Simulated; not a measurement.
# ZnS (F-43m): phonons and vibrational spectra, part 2 of 2

Wanted: vibrations and spectra of ZnS (F-43m); the cell is already relaxed. After the zone centre comes a 4×4×4 q mesh on a 12×12×12 k mesh.

DFT PBE, scalar-relativistic, plane waves, PAW.

So far. Step 2 (Zone-centre response): Before it was imposed, the acoustic sum rule was missed by 3.7e-4 eV/Å² and the charge sum rule by 3.4e-4 e. Small misses are needed for a sound result but don't prove that mesh and cutoff are converged. The lowest optical mode is real, 260 cm⁻¹.

The database entry behind the starting cell differs from later determinations by our own check (about 0.1 % short), so it need not match the best structure at ambient conditions.

### 3. Response at finite wavevector

Stability and thermal properties need the whole zone. Linear response on a 4×4×4 q mesh gives force constants as far as a supercell of that size would, and the tensors from the zone-centre run are typed in so that the long-range dipole term is interpolated apart.

input.yaml

```yaml
crystal:
  lattice:
    - [0.0, 2.7217991408, 2.7217991408]
    - [2.7217991408, 0.0, 2.7217991408]
    - [2.7217991408, 2.7217991408, 0.0]
  atoms:
    - { symbol: Zn, position: [0.25, 0.25, 0.25] }
    - { symbol: S, position: [0.0, 0.0, 0.0] }
kpoints:
  mp_grid: { grid: [12, 12, 12] }
hamiltonian:
  xc: pbe
scf:
  occupations: { method: fixed }
output:
  eigenvalues: true
phonons:
  method: dfpt
  qmesh: [4, 4, 4]
  temperatures: { t_max: 1000, t_step: 50 }
  qpath:
    path:
      - [[0.0, 0.0, 0.0], [-0.5, -0.5, 0.0], [-0.375, -0.375, 0.25]]
      - [[-0.375, 0.0, 0.375], [0.0, 0.0, 0.0], [0.0, 0.0, 0.5], [-0.5, -0.25, 0.25], [-0.5, -0.5, 0.0]]
    npoints: 10
  non_analytic_term:
    high_frequency_dielectric_tensor: [[5.9479, 0.0, 0.0], [0.0, 5.9479, 0.0], [0.0, 0.0, 5.9479]]
    born_effective_charges:
      - { species: Zn, tensor: [[2.0236, 0.0, 0.0], [0.0, 2.0236, 0.0], [0.0, 0.0, 2.0236]] }
      - { species: S, tensor: [[-2.0236, 0.0, 0.0], [0.0, -2.0236, 0.0], [0.0, 0.0, -2.0236]] }
    source: "zone-centre run at this cell"
```

Launch:

```bash
$ dft run input.yaml --threads 4 --pin off --max-ram 7168MiB --backend cpu --events-out ev --progress --plain --runs-dir out
```

Numbers of over 12 decimals in the logs are rounded to 6 here.

The log of the run:

```text
Warning: phonons: the dynamical matrix that this run interpolates holds no multipole term above the dipole-dipole one, and a site of this crystal is no centre of inversion, so its interpolated transverse optical and acoustic branches and sound speeds can stay off near Gamma, and the density of states and the thermodynamics with them. What a run solves at a wave vector of phonons.qpoints, Gamma apart, where the deck admits one, is free of this, and under fd what a larger phonons.supercell samples
[...]
Crystal: 2 atoms, lattice volume = 40.327 Å³
Basis set: ecut = 420 eV, 749 PW (Γ), exchange–correlation on 54×54×54 points (8 copies of the dense FFT grid, shifted against one another)
Bands: 13, of which v1, the nominal top of the filled ones, is band 9 counted from 1 (8 counted from 0)
Symmetry: 24 space group operations
k-points: 72 of 1728 (time reversal used)
[...]
SCF iter   1: F=—  HF=-4222.734245 eV  |F-HF|=—  |Δ(HF+E_count)|=         —  Δρ=6.10e-4  dr2=2.08e-4  ethr=1.77e-3  ⟨swp⟩=4.8  Hψ=4886  notcnv=0  defer=134
[...]
SCF iter   8: F=-4222.734460 eV  HF=-4222.734460 eV  |F-HF|=2.73e-12  |Δ(HF+E_count)|=  1.82e-12  Δρ=1.13e-7  dr2=3.98e-12  ethr=1.00e-12  ⟨swp⟩=7.2  Hψ=5203  notcnv=0
SCF 1 converged in 8 iterations: F = -4222.734460 eV  dr2 = 3.98e-12
[...]
NSCF: frozen V_eff on 72 k-points
[...]
DFPT response loops at q = (0, 0, 0) (fractional): preconditioner auto → none (the input reference at scf.mixing.eps_inf says where Resta's filter doesn't serve); β = 0.50; Broyden in place of MSR1
[...]
SCF converged after 8 iterations
Free energy (F): -4222.734460 eV
[...]
Internal energy: -4222.734460 eV  (E = F + TS)
E sigma→0 (E₀):  -4222.734460 eV
Fermi energy:    5.505237 eV
[...]
--- Band table (eV; the first three rows and the last of 72) ---
  k-point 0: bands = [... 5 lower, -0.2716, 5.5052, 5.5052, 5.5052, 7.5202, 11.8900, 11.8900, 11.8900]
  k-point 1: bands = [... 5 lower, -0.2726, 4.9223, 5.4392, 5.4392, 7.9890, 11.8110, 12.0075, 12.0075]
  k-point 2: bands = [... 5 lower, -0.2734, 3.8474, 5.2687, 5.2687, 8.6376, 11.8472, 12.2786, 12.2786]
  k-point 71: bands = [... 5 lower, 0.1066, 1.0211, 2.8619, 2.8763, 11.2008, 11.4307, 13.3102, 13.7089]
--- Phonons (Γ-DFPT): 2 representative perturbations + reference (Σ response iterations 6) ---
  ASR residual: 5.274e-5 → 0.000e0 eV/Å²; symmetrization residual: 7.064e-7 eV/Å²
  ASR residual per site (eV/Å²): 1.82e-5 5.27e-5
  Γ frequencies (cm⁻¹): 0.00 0.00 0.00 260.02 260.02 260.02
--- Phonons (arbitrary-q DFPT): 8 irreducible q on the 4×4×4 mesh ---
  q = [0.0000, 0.0000, 0.0000] (star 1, of the zone-centre solve; hermiticity 2.64e-7, symmetrization 2.22e-13): 0.00 0.00 0.00 260.02 260.02 260.02
  q = [0.0000, 0.0000, 0.2500] (star 8, 2 solved perturbations on 936 of 1728 k-point pairs; hermiticity 1.01e-7, symmetrization 5.87e-13): 56.18 56.18 135.51 267.16 267.16 322.95
[...]
q = [0.0000, 0.2500, 0.2500] (star 6, 4 solved perturbations in 1608 linear systems a pass and spin channel, the states on 510 of 1728 k-point pairs; hermiticity 1.31e-7, symmetrization 4.36e-13): 76.31 76.31 138.41 277.25 277.25 321.15
[...]
sum rule: each row above includes the acoustic sum rule's correction from the zone centre's row sums; it moved no ω² by more than (0.67 cm⁻¹)²
  mesh force constants: q→R imaginary residual 1.51e-18; ASR residual 5.274e-5 → 0.000e0 eV/Å²; symmetrization residual 5.329e-15 eV/Å²
  interpolated dispersion: 63 rows × 6 modes
  density of states and harmonic sums: on the 20×20×20 q-mesh, interpolated from the force constants of a 4×4×4 supercell (with the dipole–dipole term of supplied tensors)
  largest difference from the sums on the solved wave vectors: F 1.08e-2 eV, S 1.48e-5 and C_V 4.00e-6 eV/K
  zero-point energy: 0.075882 eV/cell   skipped modes (ω ≤ 0): 3   left out of the sums: 6.25e-5 of the cell's modes: C_V's classical limit lies that fraction below 3 k_B per atom; for a crystal, a wire or a layer, F and S can be off by more, and a phonons.interpolated_qmesh denser along its periods is the remedy for the sampling
```

Elapsed: 3.1 min, on 4 threads of Arm Neoverse V2, shared host; peak memory 2.1 GiB; 12 min of CPU time.

Numbers from this step:

| Quantity | Value |
| --- | --- |
| sum-rule residual before enforcement | 5.27e-5 eV/Å² |
| lowest frequency on the path | 0 cm⁻¹ |
| highest frequency on the path or at a solved wavevector | 326.6 cm⁻¹ |
| mean frequency | 204 cm⁻¹ |
| Debye temperature (second moment) | 419 K |
| logarithmic mean frequency | 176.1 cm⁻¹ |
| lowest mode on the q mesh (acoustic modes at Γ apart) | 56.18 cm⁻¹ |
| zero-point energy per atom | 37.94 meV |
| heat capacity at 300 K | 22.71 J/(mol atoms K) |
| vibrational entropy at 300 K | 30.32 J/(mol atoms K) |
| edges of the widest gap between branches, on path and mesh | 204.1, 260 cm⁻¹ |

Frequencies (cm⁻¹) solved at each irreducible wavevector; negative means imaginary. Frequencies by wavevector, by row:

```
q in reciprocal lattice units  star  mode 1  mode 2  mode 3  mode 4  mode 5  mode 6
                        0 0 0     1       0       0       0     260     260     260
                     0 0 0.25     8    56.2    56.2   135.5   267.2   267.2   322.9
                     0 0 -0.5     4    70.9    70.9   189.1   273.7   273.7   319.8
                  0 0.25 0.25     6    76.3    76.3   138.4   277.2   277.2   321.1
                  0 0.25 -0.5    24    85.1   105.4   179.5   283.8   290.4   318.1
                 0 0.25 -0.25    12    77.2   105.8   164.8   274.2   290.1   320.2
                  0 -0.5 -0.5     3    89.8    89.8   204.1   293.2   293.2   309.2
              0.25 -0.5 -0.25     6    99.3   115.6     184   287.4   296.8   318.7
```

Interpolated from a 4×4×4 q mesh, with the LO-TO term (at Γ the limit along the path; where Γ stands inside the path, tables give the limit on arrival). Phonon branches along the path, in cm⁻¹:

```
    point  branch 1  branch 2  branch 3  branch 4  branch 5  branch 6
        Γ         0         0         0       260       260       327
        X        90        90       204       293       293       309
        U        88       109       190       287       293       319
jump to K        88       109       190       287       293       319
        Γ         0         0         0       260       260       327
        L        71        71       189       274       274       320
        W        99       116       184       287       297       319
        X        90        90       204       293       293       309
```

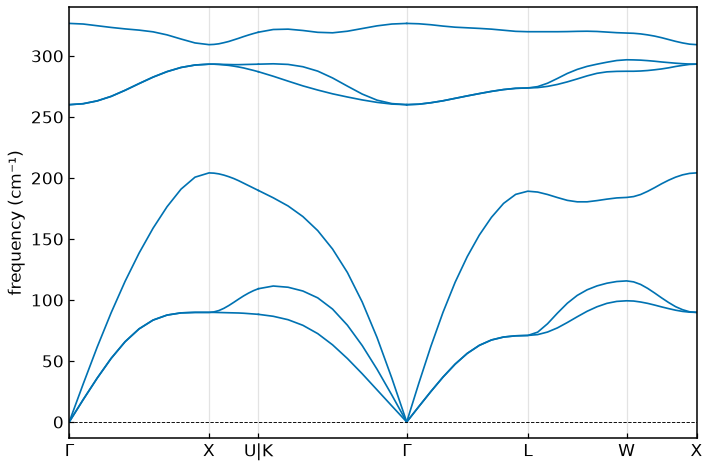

Phonon branches along the path.

The phonon density of states has structure finer than the step of the table below, so its rows give means over 20 cm⁻¹, whole bins alone (the curve runs from 2.5 to 328 cm⁻¹). Peaks (cm⁻¹: height): 87.5: 0.0616, 182.5: 0.0447, 287.5: 0.0896, 317.5: 0.113.

Tetrahedra on a 20×20×20 mesh, mean over bins of 5 cm-1. Interpolated from a 4×4×4 q mesh. Table of phonon density of states by wavenumber; means over each step:

```
wavenumber (cm⁻¹)  phonon density of states (1/cm⁻¹/cell)
               20                                  7.0e-4
               40                                 0.00310
               60                                  0.0110
               80                                  0.0414
              100                                  0.0400
              120                                 0.00848
              140                                 0.00439
              160                                 0.00969
              180                                  0.0270
              200                                 0.00419
              220                                       0
              240                                       0
              260                                  0.0106
              280                                  0.0673
              300                                  0.0228
```

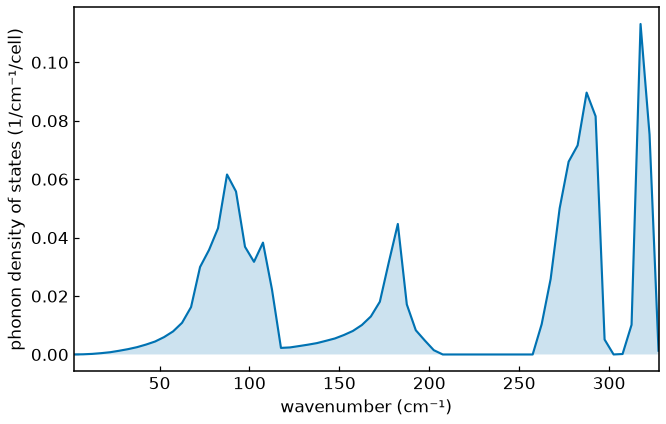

Phonon density of states, plotted against wavenumber.

The partial phonon density of states has structure finer than the step of the table below, so its rows give means over 20 cm⁻¹, whole bins alone (the curve runs from -10 to 346 cm⁻¹). Peaks (cm⁻¹: height): S 290.0: 0.0760, 319.1: 0.109; Zn 88.5: 0.0495, 180.3: 0.0392, 276.5: 0.0139, 319.1: 0.0143.

Phonopy on the run's constants, 17x17x17 mesh, Gaussian sigma 2.5 cm-1. Interpolated from a 4×4×4 q mesh. Table of partial phonon density of states by wavenumber; means over each step; values in 1/cm⁻¹/cell:

```
wavenumber (cm⁻¹)        S       Zn
                0   1.1e-5   2.7e-5
               20   2.1e-4   4.4e-4
               40   9.6e-4  0.00227
               60  0.00282  0.00806
               80  0.00838   0.0330
              100  0.00621   0.0341
              120  0.00132  0.00698
              140   8.8e-4  0.00346
              160  0.00132  0.00828
              180  0.00143   0.0257
              200   8.1e-5  0.00407
              220        0   1.2e-6
              240        0        0
              260  0.00736  0.00281
              280   0.0553   0.0124
              300   0.0203  0.00236
              320   0.0435  0.00604
```

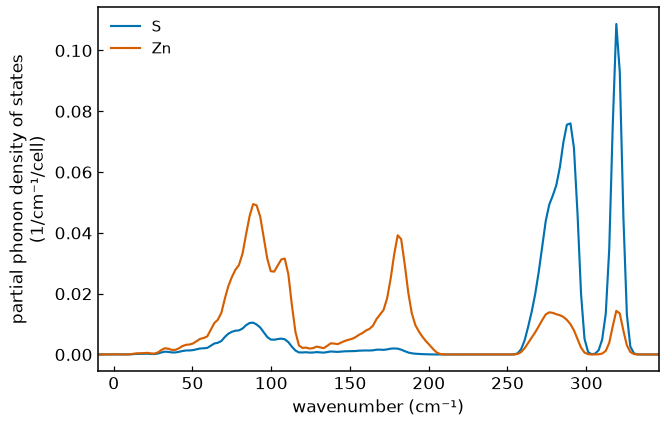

Partial phonon density of states against wavenumber.

Second derivatives of the energy by pair, one row for each kind of neighbour of each atom listed. Each entry sums the pair over the periodic images of the supercell that the q mesh stands for, and in a polar crystal it holds the long-range dipole part too. Force constants by pair, by row:

```
atom  neighbour  distance (Å)  third of the trace (eV/Å²)  along the pair's line (eV/Å²)
 Zn1     itself             0                       6.321                              –
 Zn1          S         2.357                      -1.519                         -3.775
 Zn1         Zn         3.849                     -0.0054                        -0.5451
 Zn1          S         4.514                     -0.0174                         0.1274
 Zn1         Zn         5.444                     -0.0129                         -0.083
 Zn1          S         5.932                      0.0465                          0.198
 Zn1         Zn         6.667                     -0.0252                        -0.0935
 Zn1          S         7.071                      0.0102                         0.0405
 Zn1          S         7.071                     1.00e-4                         0.0304
  S2     itself             0                       8.887                              –
  S2         Zn         2.357                      -1.519                         -3.775
  S2          S         3.849                     -0.2342                        -0.8093
  S2         Zn         4.514                     -0.0174                         0.1274
  S2          S         5.444                      0.0041                        -0.0485
  S2         Zn         5.932                      0.0465                          0.198
  S2          S         6.667                     -0.0117                        -0.0577
  S2         Zn         7.071                      0.0102                         0.0405
  S2         Zn         7.071                     1.00e-4                         0.0304
```

Harmonic thermodynamic functions per atom, from the density of states. Interpolated from a 4×4×4 q mesh. Thermodynamic functions, by row:

```
T (K)  F_vib (meV/atom)  S (J/mol-atom/K)  C_V (J/mol-atom/K)
    0             37.94                 0                   0
   50             37.46             3.117               6.139
  100             34.17             9.671               13.27
  200             17.72             21.53               20.41
  300             -9.38             30.32               22.71
  400            -44.41                37               23.64
  500            -85.61             42.33               24.09
  600            -131.8             46.75               24.35
  700            -182.3             50.51                24.5
  800            -236.4             53.79                24.6
  900            -293.7             56.69               24.67
 1000            -353.8              59.3               24.72
```

Harmonic mean-square displacement, third of the trace. Interpolated from a 4×4×4 q mesh. Mean square displacements, by row:

```
T (K)  Zn1 U_eq (Å²)  S2 U_eq (Å²)
    0         0.0023       0.00249
  100        0.00422       0.00371
  300        0.01116       0.00844
  600        0.02201       0.01627
```

Symmetry leaves 8 wavevectors to solve. The lowest mode among them, the acoustic zeros apart, lies at q = (0, 0, 0.25) and is real, 56.2 cm⁻¹.

### 4. Finite displacements in a supercell

Finite displacements in a 2×2×2 supercell give force constants from forces alone. They are exact at the wavevectors that the supercell holds, where they check the linear-response result.

Changes to input.yaml since step 3:

```diff
@@ -17,4 +17,4 @@
 phonons:
-  method: dfpt
-  qmesh: [4, 4, 4]
+  method: fd
+  supercell: [2, 2, 2]
   temperatures: { t_max: 1000, t_step: 50 }
```

The log of the run:

```text
[...]
Crystal: 16 atoms, lattice volume = 322.618 Å³
Basis set: ecut = 420 eV, 6231 PW (Γ), exchange–correlation on 108×108×108 points (8 copies of the dense FFT grid, shifted against one another)
Bands: 88, of which v1, the nominal top of the filled ones, is band 72 counted from 1 (71 counted from 0)
Symmetry: 192 space group operations
k-points: 16 of 216 (time reversal used)
[...]
SCF iter   1: F=—  HF=-33781.875682 eV  |F-HF|=—  |Δ(HF+E_count)|=         —  Δρ=1.47e-7  dr2=5.36e-11  ethr=1.00e-12  ⟨swp⟩=3.0  Hψ=3613  notcnv=0
[...]
SCF iter   2: F=-33781.875682 eV  HF=-33781.875682 eV  |F-HF|=7.28e-12  |Δ(HF+E_count)|=  2.18e-11  Δρ=5.76e-8  dr2=1.27e-11  ethr=1.00e-12  ⟨swp⟩=4.0  Hψ=4726  notcnv=0
SCF 1 converged in 2 iterations: F = -33781.875682 eV  dr2 = 1.27e-11
[...]
Symmetry: 4 space group operations
k-points: 46 of 216 (time reversal used)
iter 1 solved again at ethr=2.84e-9 eV; its pass at ethr=3.10e-3 eV (dr2=4.08e-6 eV) is discarded
[...]
SCF iter   9: F=-33781.875656 eV  HF=-33781.875656 eV  |F-HF|=7.28e-12  |Δ(HF+E_count)|=  7.28e-12  Δρ=1.54e-8  dr2=9.20e-13  ethr=1.00e-12  ⟨swp⟩=5.0  Hψ=17107  notcnv=0
SCF 2 converged in 9 iterations: F = -33781.875656 eV  dr2 = 9.20e-13
[...]
SCF iter   9: F=-33781.875662 eV  HF=-33781.875662 eV  |F-HF|=0.00e0  |Δ(HF+E_count)|=  7.28e-12  Δρ=3.98e-8  dr2=4.43e-12  ethr=1.00e-12  ⟨swp⟩=5.0  Hψ=19840  notcnv=0
SCF 3 converged in 9 iterations: F = -33781.875662 eV  dr2 = 4.43e-12
[...]
SCF converged after 2 iterations
Free energy (F): -33781.875682 eV
[...]
Internal energy: -33781.875682 eV  (E = F + TS)
E sigma→0 (E₀):  -33781.875682 eV
Fermi energy:    5.505238 eV
[...]
--- Band table (eV; the first three rows and the last of 16) ---
  k-point 0: bands = [... 68 lower, 4.6699, 5.5052, 5.5052, 5.5052, 7.5202, 8.7670, 8.7670, 8.7670, ... 12 higher]
  k-point 1: bands = [... 68 lower, 4.7187, 4.9223, 5.4392, 5.4392, 7.9890, 8.8031, 9.1229, 9.1229, ... 12 higher]
  k-point 2: bands = [... 68 lower, 4.8558, 4.8558, 5.2687, 5.2687, 8.6376, 8.8865, 9.5107, 9.5107, ... 12 higher]
  k-point 15: bands = [... 68 lower, 4.5034, 4.5034, 4.7223, 4.7223, 10.0586, 10.0586, 10.2288, 10.2288, ... 12 higher]
--- Phonons: 2 displaced members + reference (amplitude 0.0025 Å, Σ member SCF iterations 18) ---
  symmetry images taken by strict's conditions (phonons.symmetry_images: auto; settled by no image being taken that strict refuses)
  ASR residual: 1.255e-4 → 0.000e0 eV/Å²; symmetrization residual: 1.360e-5 eV/Å²
  largest component of a force at the reference: 9.9e-17 eV/Å
  ASR residual per site (eV/Å²): 1.25e-4 6.03e-5
  Γ frequencies (cm⁻¹): 0.00 0.00 0.00 260.02 260.02 260.02
[...]
```

Elapsed: 80 s, on 4 threads; peak memory 1.5 GiB; 5.3 min of CPU time.

Numbers from this step:

```
atoms in the supercell               : 16
sum-rule residual before enforcement : 1.25e-4 eV/Å²
```

Interpolated from a 2×2×2 supercell, rough between the solved points, with the LO-TO term (at Γ the limit along the path; where Γ stands inside the path, tables give the limit on arrival). Phonon branches along the path, in cm⁻¹:

```
    point  branch 1  branch 2  branch 3  branch 4  branch 5  branch 6
        Γ         0         0         0       260       260       327
        X        90        90       204       293       293       309
        U        86       128       183       288       294       308
jump to K        86       128       183       288       294       308
        Γ         0         0         0       260       260       327
        L        71        71       189       274       274       320
        W       102       132       175       289       296       306
        X        90        90       204       293       293       309
```

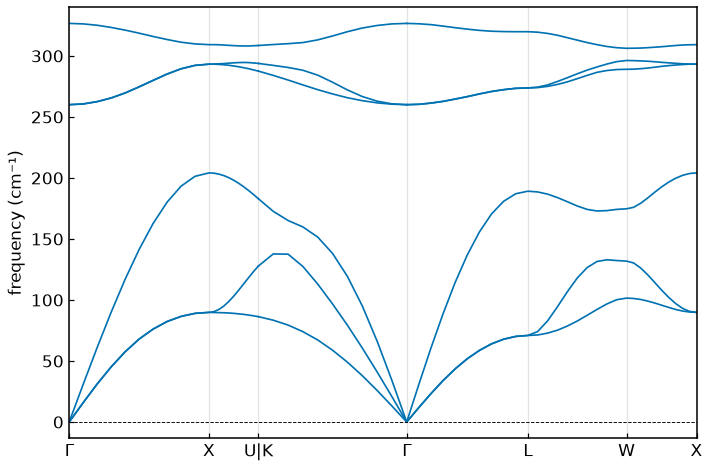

Phonon branches along the path.

The phonon density of states has structure finer than the step of the table below, so its rows give means over 20 cm⁻¹, whole bins alone (the curve runs from 2.5 to 328 cm⁻¹). Peaks (cm⁻¹: height): 87.5: 0.0460, 177.5: 0.0383, 287.5: 0.0900, 312.5: 0.0727.

Tetrahedra on a 20×20×20 mesh, mean over bins of 5 cm-1. Interpolated from a 2×2×2 supercell, rough between the solved points. Phonon density of states against wavenumber; means over each step:

```
wavenumber (cm⁻¹)  phonon density of states (1/cm⁻¹/cell)
               20                                  8.8e-4
               40                                 0.00416
               60                                  0.0149
               80                                  0.0391
              100                                  0.0235
              120                                  0.0178
              140                                 0.00886
              160                                  0.0127
              180                                  0.0252
              200                                 0.00308
              220                                       0
              240                                       0
              260                                  0.0125
              280                                  0.0697
              300                                  0.0325
```

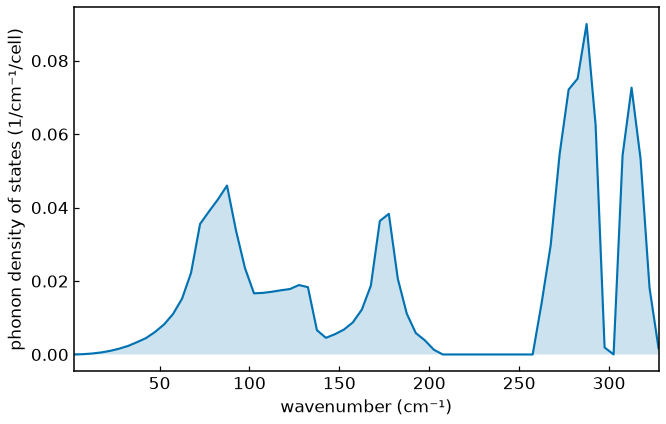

Phonon density of states, plotted against wavenumber.

At Γ the two methods differ by at most 0.0 cm⁻¹.

### 5. What came out

| Property | Result |
| --- | --- |
| space group (within 0.01 Å) | F-43m |
| volume per atom | 20.2 Å³ |
| gap on the k-mesh | 2.01 eV |
| highest optical mode at the zone centre (no LO-TO term) | 260 cm⁻¹ |
| top of the zone-centre spectrum with the field | 327 cm⁻¹ |
| lowest optical zone-centre mode | 260 cm⁻¹ |
| mean high-frequency dielectric constant | 5.95 |
| mean static dielectric constant | 9.38 |
| largest Born charge (third of the trace) | 2.02 e |
| lowest mode on the q mesh (acoustic modes at Γ apart) | 56.2 cm⁻¹ |
| highest frequency on the path or at a solved wavevector | 327 cm⁻¹ |
| zero-point energy per atom | 37.9 meV |
| heat capacity at 300 K | 22.7 J/(mol atoms K) |
| vibrational entropy at 300 K | 30.3 J/(mol atoms K) |
| Debye temperature (second moment) | 419 K |
| imaginary modes on the 4×4×4 q mesh | none |

**Reading.** The structure is a minimum as far as tested: no mode is imaginary at the 8 irreducible wavevectors of the 4×4×4 mesh, and the softest away from the acoustic zeros lies at 56 cm⁻¹. Without the field, the optical modes at Γ form one degenerate level at 260 cm⁻¹. The highest mode in this list at Γ, 260.0 cm⁻¹, has its largest share on S (67 % of the kinetic energy). With the macroscopic field of the longitudinal modes the top of the zone-centre spectrum lies at 327 cm⁻¹, against 260 cm⁻¹ without it. Lattice motion raises the mean dielectric constant from 5.948 to 9.383. The strongest infrared line is at 260 cm⁻¹. On the path and the mesh, the widest gap between branches runs from 204 to 260 cm⁻¹. Finite displacements and linear response differ by 0.0 cm⁻¹ in the highest zone-centre mode. The program warns that the interpolation holds no quadrupole term, so branches close to Γ can be off in this crystal. These are harmonic frequencies at zero temperature: anharmonic shifts, linewidths and thermal expansion are left out.

[Logs are printed without paths, hosts, clocks, repeated set-up lines and the standing remarks that a program may print on its own settings, such as how far it seeks lower states.]

[Hosts, paths, dates, database ids (printed as entryN), source tags and the programs' standing remarks are cut or masked in the printed files.]
